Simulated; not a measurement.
# SrZrS3 (Pnma): G0W0 under other settings

A base run on SrZrS3 (Pnma), then changed inputs.

Calculated with an electronic-structure code; G0W0 on LDA, plane waves, PAW.

## 1. The starting structure

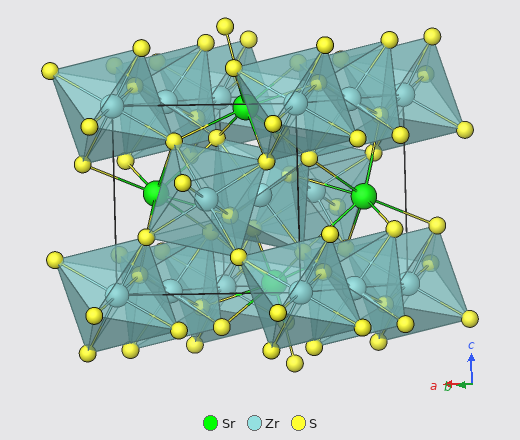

The starting structure, seen from a free direction (strontium green, zirconium light teal, sulfur yellow). Some periodic images of atoms are drawn too.

Geometry: measured lattice cell, ions relaxed with LDA; the structure entry is the Materials Project's. The runs that relaxed it are not among those shown. The default PAW set here is soft_2. Its files were made with PBE.

## 2. The base run: 2×2×2 mesh, 1392 empty bands, screening to 120 eV

G0W0 replaces the xc potential by the self-energy, built once from these orbitals. Only a window of levels is corrected, while the sums run over the empty bands that the input names.

input.yaml

```yaml
crystal:
  lattice:
    - [7.103, 0.0, 0.0]
    - [0.0, 9.758, 0.0]
    - [0.0, 0.0, 6.731]
  atoms:
    - { symbol: Sr, position: [0.0807734356, 0.25, 0.4749539902] }
    - { symbol: Sr, position: [0.4192265644, 0.75, 0.9749539902] }
    - { symbol: Sr, position: [0.5807734356, 0.25, 0.0250460098] }
    - { symbol: Sr, position: [0.9192265644, 0.75, 0.5250460098] }
    - { symbol: Zr, position: [0.0, 0.0, 0.0] }
    - { symbol: Zr, position: [0.5, 0.0, 0.5] }
    - { symbol: Zr, position: [0.5, 0.5, 0.5] }
    - { symbol: Zr, position: [0.0, 0.5, 0.0] }
    - { symbol: S, position: [0.5196191021, 0.75, 0.4027317495] }
    - { symbol: S, position: [0.9803808979, 0.25, 0.9027317495] }
    - { symbol: S, position: [0.0196191021, 0.75, 0.0972682505] }
    - { symbol: S, position: [0.4803808979, 0.25, 0.5972682505] }
    - { symbol: S, position: [0.3026785103, 0.0502321861, 0.1933251805] }
    - { symbol: S, position: [0.1973214897, 0.9497678139, 0.6933251805] }
    - { symbol: S, position: [0.8026785103, 0.4497678139, 0.3066748195] }
    - { symbol: S, position: [0.6973214897, 0.5502321861, 0.8066748195] }
    - { symbol: S, position: [0.3026785103, 0.4497678139, 0.1933251805] }
    - { symbol: S, position: [0.1973214897, 0.5502321861, 0.6933251805] }
    - { symbol: S, position: [0.8026785103, 0.0502321861, 0.3066748195] }
    - { symbol: S, position: [0.6973214897, 0.9497678139, 0.8066748195] }
kpoints:
  mp_grid: { grid: [2, 2, 2] }
hamiltonian:
  xc: lda
scf:
  occupations: { method: fixed }
gw:
  n_empty_bands: 1392
  ecut_chi: 120.0
  qp_bands: [v2, c2]
  qp_kpoints: band_edges
  screening: { model: contour_deformation }
```

Started as:

```bash
$ dft run input.yaml --threads 32 --pin off --max-ram 129024MiB --backend cuda --events-out ev --progress --plain --runs-dir out --devices 1 --max-vram 157GiB  # rebuilt from the run's record
```

Numbers of over 12 decimals in the logs are rounded to 6 here.

The log of the run:

```text
GPUs: using 1 of 1 available (devices: 1).
Engine: dft, aarch64-unknown-linux-gnu
Pseudopotentials: kind: paw
Pseudopotential: Sr, paw, valence charge 10, recommended cutoff 420 eV (normal), Sr.paw
Pseudopotential: Zr, paw, valence charge 12, recommended cutoff 420 eV (normal), Zr.paw
Pseudopotential: S, paw, valence charge 6, recommended cutoff 420 eV (normal), S.paw
Functional definition: SPW92
  exchange = slater_x
  correlation = pw_c
device memory: the entry about to start is reckoned to put 11.9 GiB on a device that reports 182.5 GiB free (of which the cap on the GPU budget leaves the run 157.0 GiB)
GPU FFT provider: cuFFT
GPU libraries: cuBLAS 13.8.1, cuFFT 12.4.0, cuSOLVER 12.3.2
GPU matrix products: emulated (plane waves: as basis.precision tells), large ones in fixed point in workspaces of 1.00 GiB
Crystal: 20 atoms, lattice volume = 466.533 Å³
Basis set: ecut = 420 eV, 9129 PW (Γ)
Bands: 100, of which v1, the nominal top of the filled ones, is band 80 counted from 1 (79 counted from 0)
Symmetry: 8 space group operations
Space group: Pnma (ITA 62), of the structure as read, at distance tolerance 7.8e-5 Å
k-points: 8
Non-local potential: Sr, projectors of the file, l = 0: 3, l = 1: 2, l = 2: 2
Non-local potential: Zr, projectors of the file, l = 0: 3, l = 1: 2, l = 2: 2, l = 3: 2
Non-local potential: S, projectors of the file, l = 0: 2, l = 1: 2, l = 2: 2
PAW form: soft (Blöchl's): semilocal exchange-correlation on the pseudo side does not see the compensation charge
PAW frozen core: Sr, regenerated for the run's functional, and the local potential with it (the file was generated under x = pbe(κ = 0.804, μ = 0.219515), c = pbe(β = 0.066725))
PAW frozen core: Zr, regenerated for the run's functional, and the local potential with it (the file was generated under x = pbe(κ = 0.804, μ = 0.219515), c = pbe(β = 0.066725))
PAW frozen core: S, regenerated for the run's functional, and the local potential with it (the file was generated under x = pbe(κ = 0.804, μ = 0.219515), c = pbe(β = 0.066725))
PAW one-centre angular grid: Sr, 110 points (default); XC on 64 Gauss nodes
PAW one-centre angular grid: Zr, 590 points (default); XC on 64 Gauss nodes
PAW one-centre angular grid: S, 110 points (default); XC on 64 Gauss nodes
Initial density: superposition of atomic densities (neutral atoms: chi_scale 0, normalization atom), corrected by the library's trained network
Initial wavefunctions: pseudopotential atomic-orbital guess
GPU buffer pool allocated for 155520 grid points (all kernels)
GPU transforms: local potential and band sums: pruned to the plane-wave sphere, on 48×72×45
Functional: x = slater, c = lda
[...]
SCF 1 converged in 7 iterations: F = -40558.738258 eV  dr2 = 3.63e-8
[...]
device memory: the entry about to start is reckoned to put 14.4 GiB (of the 15.0 GiB reckoned in all, the device holds 0.6 GiB already) on a device that reports 181.9 GiB free (of which the cap on the GPU budget leaves the run 156.4 GiB)
NSCF: frozen V_eff on 8 k-points
[...]
device memory: the entry about to start is reckoned to put 38.1 GiB on a device that reports 182.5 GiB free (of which the cap on the GPU budget leaves the run 157.0 GiB)
NSCF: frozen V_eff on 8 k-points
G₀W₀ screening: q 1/8
[... further progress lines ...]
SCF converged after 7 iterations
Free energy (F): -40558.738258 eV
Harris-Foulkes:  -40558.738258 eV  (|F-HF|=2.13e-8)
Internal energy: -40558.738258 eV  (E = F + TS)
E sigma→0 (E₀):  -40558.738258 eV
Fermi energy:    6.990864 eV
--- Per-component energies (eV) ---
  E_band       = -980.310759
  E_kinetic    = 3607.242528
  E_local      = -7416.336793  (includes V_loc(G=0)·N_el)
  E_nonlocal   = 1501.823741
  E_hartree    = 2185.016142
  E_xc         = -2492.023401
  E_vxc        = -2473.631270  (∫ρ·V_xc dr)
  E_paw        = -28607.601624  (= ΣΔE_a)
  E_vpaw       = -569.444718  (= ΣTr[D̂ρ^β])
  E_aug_tail   = 0.000101  (compensation charges beyond the density's cutoff)
  E_ewald      = -9341.355466
  E_core_change = 4.496516  (= ΣΔE_core)
  E_smearing   = -0.000000  (= −TS)
  E_closure    = 0.000000  (closes the sum)
  Σ components = -40558.738258   (vs F -40558.738258, Δ=0.00e0)
--- Band table (eV; the first three rows and the last of 8) ---
[... rows of the band table ...]
--- G₀W₀: contour deformation, 7 samples at zero and on the imaginary axis and 1 off it, 8 q-points, 1392 empty bands' worth ---
  eigenvalues of the whole cell's RPA ε∞ on this k-mesh (on a slab, of 1 + 4πα/V) = 12.2059, 12.8600, 15.0806; static W/v taken at q = 0 is 0.073571
  gw.qp_kpoints: band_edges: 8 of 8 stored k-points solved, in 1 pass; an edge of the gap read off the rows below is read off those points alone
    ik  band        ε_KS         Σx   Σc(E_QP)       V_xc       Z   E_QP_lin       E_QP  E_QP is
     0    79      6.9554   -18.1854     2.0070   -15.8176  0.7233     6.5903     6.5946  root
     0    80      6.9909   -18.1316     1.9122   -15.8694  0.7257     6.6371     6.6409  root
     0    81      8.0409    -9.7241    -4.6281   -14.9731  0.7390     8.6753     8.6618  root
     0    82      8.0819   -10.0630    -4.5244   -15.1693  0.7354     8.6755     8.6638  root
     1    79      6.5714   -17.5635     2.1601   -15.0329  0.7130     6.1959     6.2010  root
     1    80      6.5714   -17.5635     2.1601   -15.0329  0.7130     6.1959     6.2010  root
     1    81      9.0792    -9.4830    -5.0029   -15.0816  0.7252     9.6895     9.6749  root
     1    82      9.0792    -9.4830    -5.0029   -15.0816  0.7252     9.6895     9.6749  root
[...]
7    79      6.4745   -17.4479     2.1906   -14.9030  0.7106     6.1155     6.1202  root
     7    80      6.4745   -17.4479     2.1906   -14.9030  0.7106     6.1155     6.1202  root
     7    81      8.9922   -10.5297    -4.6900   -15.7773  0.7205     9.5604     9.5498  root
     7    82      8.9922   -10.5297    -4.6900   -15.7773  0.7205     9.5604     9.5498  root
```

Elapsed: 25 s, on 1 × NVIDIA GB200 with 32 threads of Arm Neoverse V2, shared host; peak memory 5.9 GiB.

Reading the cycles: dr2 is the Hartree energy of the density residual (eV), the measure of convergence; HF is the Harris–Foulkes estimate of the energy, which meets the free energy F at convergence.

Numbers from this step:

```yaml
bands_summed: 1472
rpa_eps_infinity_on_this_mesh_eigenvalues: 12.21, 12.86, 15.08
plane_waves_in_the_screening_matrix: 1401
q_points_in_the_mesh: 8
g0w0_gap_on_the_mesh: 2.021 eV
k_of_the_valence_top: 0, 0, 0
k_of_the_conduction_bottom: 0, 0, 0
starting_gap_on_the_mesh: 1.050 eV
z_at_the_valence_top: 0.7257
z_at_the_conduction_bottom: 0.7390
least_direct_g0w0_gap_on_the_computed_points: 2.021 eV
```

The gap on the mesh goes from 1.05 eV to 2.02 eV, a correction of +0.97 eV. Between the two edge states, bare exchange in place of the xc potential would open the gap by 7.51 eV, and correlation takes back 6.54 eV.

## 3. Variant: wavefunction cutoff

Edit input.yaml of step 2 so:

```diff
@@ -33,4 +33,4 @@
 gw:
-  n_empty_bands: 1392
-  ecut_chi: 120.0
+  n_empty_bands: 1059
+  ecut_chi: 100
   qp_bands: [v2, c2]
@@ -38 +38,3 @@
   screening: { model: contour_deformation }
+basis:
+  ecutwfc: 350
```

The log of the run:

```text
Warning: basis.ecutwfc = 350 eV is below the records' recommended 420 eV, and the density's cutoff is lower with it unless basis.ecutrho_ratio is high enough to keep the records' density cutoff: compare with a run at a higher cutoff
GPUs: using 1 of 1 available (devices: 1).
[...]
GPU FFT provider: cuFFT
GPU libraries: cuBLAS 13.8.1, cuFFT 12.4.0, cuSOLVER 12.3.2
[...]
Crystal: 20 atoms, lattice volume = 466.533 Å³
Basis set: ecut = 350 eV, 6937 PW (Γ)
Bands: 100, of which v1, the nominal top of the filled ones, is band 80 counted from 1 (79 counted from 0)
Symmetry: 8 space group operations
[...]
k-points: 8
[...]
GPU buffer pool allocated for 121500 grid points (all kernels)
[...]
SCF iter   1: F=—  HF=-40558.744751 eV  |F-HF|=—  |Δ(HF+E_count)|=         —  Δρ=6.14e-3  dr2=2.15e-1  ethr=1.77e-3  ⟨swp⟩=5.2  Hψ=3082  notcnv=0  defer=130
[...]
SCF iter   7: F=-40558.697213 eV  HF=-40558.697213 eV  |F-HF|=3.11e-8  |Δ(HF+E_count)|=   9.31e-9  Δρ=2.31e-6  dr2=4.90e-8  ethr=6.25e-11  ⟨swp⟩=15.1  Hψ=4034  notcnv=0
SCF 1 converged in 7 iterations: F = -40558.697213 eV  dr2 = 4.90e-8
[...]
NSCF: frozen V_eff on 8 k-points
[...]
G₀W₀ screening: q 1/8
[... further progress lines ...]
SCF converged after 7 iterations
Free energy (F): -40558.697213 eV
[...]
Internal energy: -40558.697213 eV  (E = F + TS)
E sigma→0 (E₀):  -40558.697213 eV
Fermi energy:    6.991601 eV
[...]
--- Band table (eV; the first three rows and the last of 8) ---
[... rows of the band table ...]
[...]
bands read: the sum over 1139 bands ends inside a degenerate multiplet in 7 slots, whose members it reads at an even weight; the widest, k=6: bands 1137 to 1140 (counted from 1) at 3/4 each
[...]
0    79      6.9562   -18.1853     2.0923   -15.8174  0.7243     6.6783     6.6807  root
     0    80      6.9916   -18.1314     1.9992   -15.8693  0.7267     6.7267     6.7287  root
     0    81      8.0409    -9.7246    -4.5704   -14.9735  0.7398     8.7362     8.7194  root
     0    82      8.0820   -10.0632    -4.4642   -15.1694  0.7362     8.7387     8.7239  root
     1    79      6.5717   -17.5633     2.2355   -15.0328  0.7139     6.2736     6.2767  root
     1    80      6.5717   -17.5633     2.2355   -15.0328  0.7139     6.2736     6.2767  root
     1    81      9.0794    -9.4835    -4.9436   -15.0821  0.7261     9.7527     9.7344  root
     1    82      9.0794    -9.4835    -4.9436   -15.0821  0.7261     9.7527     9.7344  root
[...]
7    79      6.4747   -17.4478     2.2645   -14.9028  0.7115     6.1913     6.1941  root
     7    80      6.4747   -17.4478     2.2645   -14.9028  0.7115     6.1913     6.1941  root
     7    81      8.9923   -10.5302    -4.6235   -15.7776  0.7215     9.6304     9.6163  root
     7    82      8.9923   -10.5302    -4.6235   -15.7776  0.7215     9.6304     9.6163  root
```

Run time: 13 s. Hardware: 1 × NVIDIA GB200 with 32 threads; peak memory 4 GiB; 50 s of CPU time.

The G0W0 gap on the mesh is 1.991 eV.

Against the base:

| setting | base | variant |
| --- | --- | --- |
| empty bands | 1392 | 1059 |
| screening cutoff (eV) | 120.0 | 100 |
| typed cutoff | - | 350 |

```
                                    quantity  variant   base
                    starting gap on the mesh    1.049  1.050
                        G0W0 gap on the mesh    1.991  2.021
least direct G0W0 gap on the computed points    1.991  2.021
                        Z at the valence top    0.727  0.726
                  Z at the conduction bottom    0.740  0.739
```

## 4. Variant: low screening cutoff

Edit input.yaml of step 3 so:

```diff
@@ -33,4 +33,4 @@
 gw:
-  n_empty_bands: 1059
-  ecut_chi: 100
+  n_empty_bands: 1392
+  ecut_chi: 40
   qp_bands: [v2, c2]
@@ -38,3 +38 @@
   screening: { model: contour_deformation }
-basis:
-  ecutwfc: 350
```

The log of the run:

```text
GPUs: using 1 of 1 available (devices: 1).
[...]
GPU FFT provider: cuFFT
GPU libraries: cuBLAS 13.8.1, cuFFT 12.4.0, cuSOLVER 12.3.2
[...]
Crystal: 20 atoms, lattice volume = 466.533 Å³
Basis set: ecut = 420 eV, 9129 PW (Γ)
Bands: 100, of which v1, the nominal top of the filled ones, is band 80 counted from 1 (79 counted from 0)
Symmetry: 8 space group operations
[...]
k-points: 8
[...]
GPU buffer pool allocated for 155520 grid points (all kernels)
[...]
SCF iter   1: F=—  HF=-40558.786402 eV  |F-HF|=—  |Δ(HF+E_count)|=         —  Δρ=6.21e-3  dr2=2.18e-1  ethr=1.77e-3  ⟨swp⟩=5.0  Hψ=3173  notcnv=0  defer=117
[...]
SCF iter   7: F=-40558.738258 eV  HF=-40558.738258 eV  |F-HF|=2.13e-8  |Δ(HF+E_count)|=   7.91e-8  Δρ=1.99e-6  dr2=3.63e-8  ethr=6.25e-11  ⟨swp⟩=16.0  Hψ=4075  notcnv=0
SCF 1 converged in 7 iterations: F = -40558.738258 eV  dr2 = 3.63e-8
[...]
G₀W₀ screening: q 1/8
[... further progress lines ...]
SCF converged after 7 iterations
Free energy (F): -40558.738258 eV
[...]
Internal energy: -40558.738258 eV  (E = F + TS)
E sigma→0 (E₀):  -40558.738258 eV
Fermi energy:    6.990864 eV
[...]
--- Band table (eV; the first three rows and the last of 8) ---
[... rows of the band table ...]
[...]
0    79      6.9554   -18.1854     2.3758   -15.8176  0.7350     6.9633     6.9633  root
     0    80      6.9909   -18.1316     2.2850   -15.8694  0.7375     7.0137     7.0137  root
     0    81      8.0409    -9.7241    -4.4564   -14.9731  0.7460     8.8590     8.8336  root
     0    82      8.0819   -10.0630    -4.3353   -15.1693  0.7427     8.8768     8.8530  root
     1    79      6.5714   -17.5635     2.4746   -15.0329  0.7246     6.5154     6.5155  root
     1    80      6.5714   -17.5635     2.4746   -15.0329  0.7246     6.5154     6.5155  root
     1    81      9.0792    -9.4830    -4.8216   -15.0816  0.7330     9.8846     9.8562  root
     1    82      9.0792    -9.4830    -4.8216   -15.0816  0.7330     9.8846     9.8562  root
[...]
7    79      6.4745   -17.4479     2.4986   -14.9030  0.7223     6.4281     6.4282  root
     7    80      6.4745   -17.4479     2.4986   -14.9030  0.7223     6.4281     6.4282  root
     7    81      8.9922   -10.5297    -4.4655   -15.7773  0.7296     9.8002     9.7743  root
     7    82      8.9922   -10.5297    -4.4655   -15.7773  0.7296     9.8002     9.7743  root
```

Run time: 15 s. Hardware: 1 × NVIDIA GB200 with 32 threads; peak memory 4.5 GiB.

Against the base:

```
              setting   base  variant
screening cutoff (eV)  120.0       40
```

| quantity | variant | base |
| --- | --- | --- |
| starting gap on the mesh | 1.050 | 1.050 |
| G0W0 gap on the mesh | 1.820 | 2.021 |
| least direct G0W0 gap on the computed points | 1.820 | 2.021 |
| Z at the valence top | 0.738 | 0.726 |
| Z at the conduction bottom | 0.746 | 0.739 |

## 5. Summary of results

```yaml
base: 2.02 eV, 25 s
wavefunction_cutoff: 1.99 eV, 13 s
low_screening_cutoff: 1.82 eV, 15 s
```

Wavefunction cutoff: the gap moves by −0.03 eV (the plane-wave cutoff goes from 420 to 350 eV). The variant differs from the base in empty bands, screening cutoff and typed cutoff together, so the change can't be laid to one of them. Low screening cutoff: the gap moves by −0.20 eV; such settings are too crude to quote. All runs here use a coarse mesh and modest cutoffs; they test settings and are not final values. The 2×2×2 mesh is coarse for this cell (its supercell is 13 Å along the shortest edge). The RPA ε∞ on it, from the LDA start, is 12.21, 12.86 and 15.08; such meshes misread the long-range screening, most where the gap is narrow. The many-body steps are scalar-relativistic: spin-orbit coupling is not in them.

[Paths, hosts, dates, memory and timing lines, banners, echoed tables and standing remarks are left out of the program output.]

[Logs are printed without paths, hosts, clocks, repeated set-up lines and the standing remarks that a program may print on its own settings, such as how far it seeks lower states.]

[Runs of the session that timed out or met a known fault of the program may be left out.]

[Cells called generated may have been cut or substituted from an entry of the Crystallography Open Database or the Materials Project.]

[Hosts, paths, dates, database ids (printed as entryN), source tags and the programs' standing remarks are cut or masked in the printed files.]
